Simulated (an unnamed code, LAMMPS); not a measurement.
## Li+ TFSI- in tetrahydrofuran and diglyme at 350 K (88 atoms): a reference run and its variants

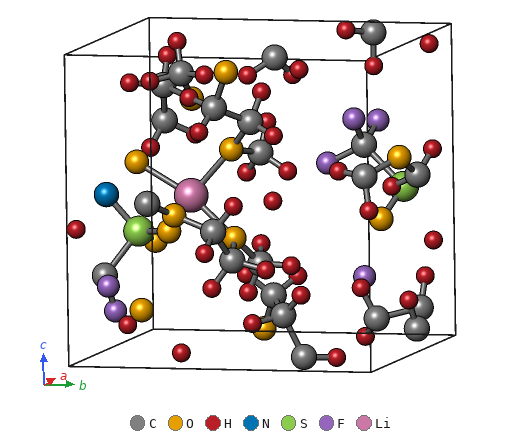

The cell (carbon grey, oxygen orange, hydrogen red, nitrogen blue, sulfur green, fluorine purple, lithium pink). Bonds to atoms that aren't drawn are left out. Some periodic images of atoms are drawn too.

Density of this cell: 1.17 g/cm³. The cell holds 88 atoms: 22 C, 12 O, 44 H, 1 N, 2 S, 6 F and 1 Li. Cell: a = 9.985 Å, b = 9.985 Å, c = 9.985 Å, α = 90.0°, β = 90.0°, γ = 90.0°. 2 tetrahydrofuran, 2 diglyme, 1 Li+, 1 TFSI- placed at random, at 1.17 g/cm³; overlaps pushed apart, then 10 ps at 550 K with Joung-Cheatham ions (J. Phys. Chem. B 112, 9020 (2008)); MMFF94 bonds, angles, torsions, charges and radii (Halgren, J. Comput. Chem. 17, 490 (1996)) in harmonic and 12-6 forms; charges of ions scaled by 0.8. Snapshot after 30 ps at 350 K and fixed volume.

Geometry: as built.

Reference run: Kohn-Sham DFT, PBE+D3(BJ), PAW (set soft_2), plane waves (unnamed code), cutoff 420 eV, Γ point, fixed occupations.

```
r.m.s. force component                           : 0.9527 eV/Å
pressure                                         : 1.52 GPa
gap (highest filled to lowest empty level) : 4.075 eV
SCF cycles                                       : 10
time                                             : 9.4 s on 4 threads of Arm Neoverse V2, shared host
```

Variants, in no order:
A. functional HSE06+D3(BJ)
B. k-mesh 2×2×2
C. rPW86 exchange with PBE correlation+rVV10
D. own harder PAW set (1050 eV)

Q: Order the variants from the smallest to the largest r.m.s. change of the forces.

B, D, C, A.

| variant | Δ force, r.m.s. (meV/Å) | share of r.m.s. force (%) |
| --- | --- | --- |
| B. k-mesh 2×2×2 | 3.21 | 0.337 |
| D. own harder PAW set (1050 eV) | 9.42 | 0.989 |
| C. rPW86 exchange with PBE correlation+rVV10 | 136 | 14.3 |
| A. functional HSE06+D3(BJ) | 302 | 31.7 |

[Logs are printed without paths, hosts, clocks, repeated set-up lines and the standing remarks that a program may print on its own settings, such as how far it seeks lower states.]

[Hosts, paths, dates, database ids (printed as entryN), source tags and the programs' standing remarks are cut or masked in the printed files.]

[The MMFF94 radii named for the starting cell were scaled by 0.96; in molecules described by MMFF94, hydrogen bound to N, O or S took a small fixed 12-6 site in their place.]
